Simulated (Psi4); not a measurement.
# CH3N (methanimine) at TPSS/cc-pVTZ

Aim: the vertical ionisation energy of CH3N (methanimine) at TPSS/cc-pVTZ, from 2 runs. 

Program for the calculation: Psi4 1.11.

1 further run of the same task is left out (set aside as unsound or not needed).

**Experimental background.**

NIST CCCBDB quotes, for the gas: dipole moment 2 D.

How close the calculation comes is told below.

### 1 The structure to begin with

CH3N has 5 atoms, charge 0, and is taken as a singlet. SMILES: `C=N`. The coordinates come from a PBE0-D4/def2-TZVP relaxation.

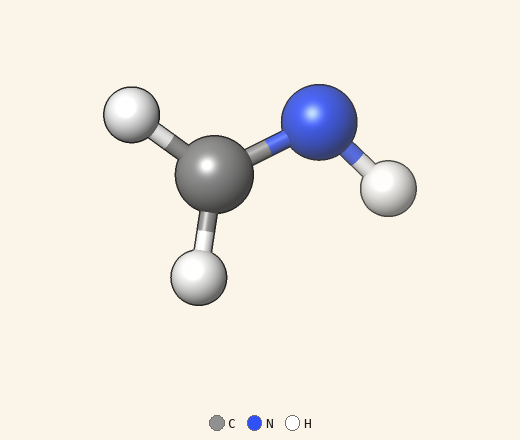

Viewed from a chosen angle; carbon grey, nitrogen blue, hydrogen white.

### 2 Energy and gradient at TPSS/cc-pVTZ

input.json

```json
{
  "schema_name": "qcschema_input",
  "schema_version": 1,
  "molecule": {
    "schema_name": "qcschema_molecule",
    "schema_version": 2,
    "symbols": ["C", "N", "H", "H", "H"],
    "geometry": [-0.07029781, -0.73037915, 0.07180959, 1.17767732, 1.2364478, -0.42688913, -2.06017942, -0.75702429, 0.64760914, 0.8645497, -2.56416938, -0.06840809, 0.08825021, 2.81531398, -0.22412152],
    "molecular_charge": 0,
    "molecular_multiplicity": 1,
    "fix_symmetry": "c1"
  },
  "driver": "gradient",
  "model": {
    "method": "tpss",
    "basis": "cc-pVTZ"
  },
  "keywords": {
    "puream": true,
    "e_convergence": 1e-09,
    "d_convergence": 1e-08,
    "scf_type": "pk",
    "dft_radial_points": 99,
    "dft_spherical_points": 590,
    "scf_properties": ["LOWDIN_CHARGES", "MAYER_INDICES", "WIBERG_LOWDIN_INDICES"]
  }
}
```

Launch:

```bash
$ psi4 --qcschema input.json -n 1 --memory 1600MB
```

stdout:

```text
[...]
  Running in c1 symmetry.
[...]
  Nuclear repulsion =   33.051917221447297
[...]
  Multiplicity = 1
[...]
  Nalpha       = 8
  Nbeta        = 8
[...]
    Number of basis functions: 102
[...]
   @RKS iter   1:   -94.42778664023530   -2.14638e-01   7.30988e-03 ADIIS/DIIS
[...]
   @RKS iter  10:   -94.68010578781656   -6.45173e-12   8.78847e-09 DIIS
[...]
    Orbital Energies [Eh]
    ---------------------
    Doubly Occupied:
       1A    -14.096868     2A    -10.032446     3A     -0.845972
       4A     -0.575350     5A     -0.459790     6A     -0.388114
       7A     -0.303735     8A     -0.232193
[...]
  @RKS Final Energy:   -94.68010578781656
   => Energetics <=
    Nuclear Repulsion Energy =             33.0519172214472974
    One-Electron Energy =                -192.3756641296293708
    Two-Electron Energy =                  78.0839540859305572
    DFT Exchange-Correlation Energy =     -13.4403129655650400
    Empirical Dispersion Energy =           0.0000000000000000
    VV10 Nonlocal Energy =                  0.0000000000000000
    Total Energy =                        -94.6801057878165579
[...]
 Multipole Moments:
 ------------------------------------------------------------------------------------
     Multipole            Electronic (a.u.)      Nuclear  (a.u.)        Total (a.u.)
 ------------------------------------------------------------------------------------
 L = 1.  Multiply by 2.5417464519 to convert [e a0] to [Debye]
 Dipole X            :          0.6067184           -1.2954626           -0.6887442
 Dipole Y            :          0.5219734           -0.6646495           -0.1426762
 Dipole Z            :         -0.2118157            0.4205186            0.2087029
 Magnitude           :                                                    0.7336770
[...]
  -Total Gradient:
     Atom            X                  Y                   Z
    ------   -----------------  -----------------  -----------------
       1        0.007039114981     0.009691814358    -0.002715738760
       2       -0.011232147127    -0.007977379000     0.003804096301
       3        0.001774478280     0.001000616512    -0.000581331757
       4       -0.000422676042     0.001399527320     0.000023078068
       5        0.002839880693    -0.004112621259    -0.000529852908
[...]
```

The result, in JSON:

```text
{
 "driver": "gradient",
 "model": {
  "method": "tpss",
  "basis": "cc-pVTZ"
 },
 "success": true,
 "return_result": [0.007039114980695482, 0.00969181435841901, -0.0027157387603736066, -0.011232147126526926, -0.007977378999691948, 0.0038040963012000717, 0.0017744782804652859, 0.0010006165121033868, -0.0005813317570528206, -0.0004226760421451037, 0.0013995273199061409, 2.3078067919721224e-05, 0.0028398806925381825, -0.004112621259073773, -0.000529852908021728],
 "properties": {
  "calcinfo_nbasis": 102,
  "calcinfo_nmo": 102,
  "calcinfo_nalpha": 8,
  "calcinfo_nbeta": 8,
  "calcinfo_natom": 5,
  "nuclear_repulsion_energy": 33.0519172214473,
  "return_energy": -94.68010578781656,
  "return_gradient": [0.007039114980695482, 0.00969181435841901, -0.0027157387603736066, -0.011232147126526926, -0.007977378999691948, 0.0038040963012000717, 0.0017744782804652859, 0.0010006165121033868, -0.0005813317570528206, -0.0004226760421451037, 0.0013995273199061409, 2.3078067919721224e-05, 0.0028398806925381825, -0.004112621259073773, -0.000529852908021728],
  "scf_one_electron_energy": -192.37566412962937,
  "scf_two_electron_energy": 78.08395408593056,
  "scf_xc_energy": -13.44031296556504,
  "scf_dipole_moment": [-0.6887442245658283, -0.14267617703225743, 0.20870291606474278],
  "scf_total_energy": -94.68010578781656,
  "scf_total_gradient": [0.007039114980695482, 0.00969181435841901, -0.0027157387603736066, -0.011232147126526926, -0.007977378999691948, 0.0038040963012000717, 0.0017744782804652859, 0.0010006165121033868, -0.0005813317570528206, -0.0004226760421451037, 0.0013995273199061409, 2.3078067919721224e-05, 0.0028398806925381825, -0.004112621259073773, -0.000529852908021728],
  "scf_iterations": 10
 }
}
```

Run time: 57 s. Hardware: 1 thread of Intel Xeon Platinum 8375C at 2.90GHz (Ice Lake), shared host; peak memory 0.74 GiB.

### 3 The doublet cation: a single-point energy at UTPSS/cc-pVTZ

calc.py

```python
import psi4

psi4.set_memory(1600000000)
psi4.set_num_threads(1)
psi4.set_output_file('psi4.out', False)

geom = psi4.geometry("""
1 2
C     -0.037200    -0.386500     0.038000
N      0.623200     0.654300    -0.225900
H     -1.090200    -0.400600     0.342700
H      0.457500    -1.356900    -0.036200
H      0.046700     1.489800    -0.118600
units angstrom
symmetry c1
""")

psi4.set_options({
    'reference': 'uks',
    'puream': True,
    'e_convergence': 1e-09,
    'd_convergence': 1e-08,
    'scf_type': 'pk',
    'dft_radial_points': 99,
    'dft_spherical_points': 590,
    'maxiter': 200,
})

e_tot = psi4.energy("tpss/cc-pVTZ")
print(f'total energy {e_tot:.8f} hartree = {e_tot * 27.211386:.5f} eV')
```

Launch:

```bash
$ python calc.py
```

psi4.out:

```text
[...]
  Running in c1 symmetry.
[...]
  Nuclear repulsion =   33.051917185351492
[...]
  Multiplicity = 2
[...]
  Nalpha       = 8
  Nbeta        = 7
[...]
    Number of basis functions: 102
[...]
   @UKS iter   1:   -94.21405499904208   -9.05955e-04   4.32430e-03 ADIIS/DIIS
[...]
   @UKS iter  12:   -94.29753164443567   -1.33298e-11   8.01231e-09 DIIS
[...]
   @S^2 Observed:                7.600763978E-01
[...]
    Orbital Energies [Eh]
    ---------------------
    Alpha Occupied:
       1A    -14.507124     2A    -10.366813     3A     -1.209166
       4A     -0.906924     5A     -0.805686     6A     -0.731902
       7A     -0.644481     8A     -0.626548
    Alpha Virtual:
       9A     -0.368347    10A     -0.211230    11A     -0.160873
      12A     -0.123569    13A     -0.051847    14A      0.015188
      15A      0.036078    16A      0.049245    17A      0.074643
      18A      0.140029    19A      0.194904    20A      0.209960
      21A      0.212916    22A      0.220797    23A      0.234256
      24A      0.292664    25A      0.403425    26A      0.443351
[...]
  @UKS Final Energy:   -94.29753164443567
   => Energetics <=
    Nuclear Repulsion Energy =             33.0519171853514919
    One-Electron Energy =                -186.8716406106741488
    Two-Electron Energy =                  72.6242246440518926
    DFT Exchange-Correlation Energy =     -13.1020328631649132
    Empirical Dispersion Energy =           0.0000000000000000
    VV10 Nonlocal Energy =                  0.0000000000000000
    Total Energy =                        -94.2975316444356650
[...]
 Multipole Moments:
 ------------------------------------------------------------------------------------
     Multipole            Electronic (a.u.)      Nuclear  (a.u.)        Total (a.u.)
 ------------------------------------------------------------------------------------
 L = 1.  Multiply by 2.5417464519 to convert [e a0] to [Debye]
 Dipole X            :          0.6615000           -1.2954626           -0.6339626
 Dipole Y            :          0.5529236           -0.6646495           -0.1117260
 Dipole Z            :         -0.2298034            0.4205186            0.1907152
 Magnitude           :                                                    0.6713893
[...]
```

The script printed:

```text
total energy -94.29753164 hartree = -2565.96653 eV
```

It took 87 s on 1 thread of Intel Xeon Platinum 8375C at 2.90GHz (Ice Lake), shared host; peak memory 0.74 GiB.

### 4 Results

At TPSS/cc-pVTZ:

| quantity | value |
| --- | --- |
| singlet CH3N: total energy | -94.68011 Eh |
| singlet CH3N: dipole moment | 1.86 D |
| singlet CH3N: HOMO energy | -6.32 eV |
| singlet CH3N: LUMO energy | -1.31 eV |
| singlet CH3N: HOMO–LUMO gap | 5.01 eV |
| singlet CH3N: largest force on an atom | 0.735 eV/Å |
| doublet cation: total energy | -94.29753 Eh |
| doublet cation: HOMO energy (highest over α and β) | -17.05 eV |
| doublet cation: LUMO energy (lowest over α and β) | -14.37 eV |
| doublet cation: ⟨S²⟩ | 0.760 |
| vertical ionisation energy (to the doublet cation) | 10.410 eV |

What this shows: Removing an electron at fixed nuclei costs 10.41 eV (240 kcal/mol). The largest force (singlet CH3N) is 0.73 eV/Å: the shape isn't a stationary point for this species at this level. The negative HOMO energy of the first species, 6.32 eV, lies 4.09 eV below that difference. At TPSS/cc-pVTZ: The measured dipole moment is 2.00 D (NIST CCCBDB); the computed value is 0.14 D (7 %) too low.
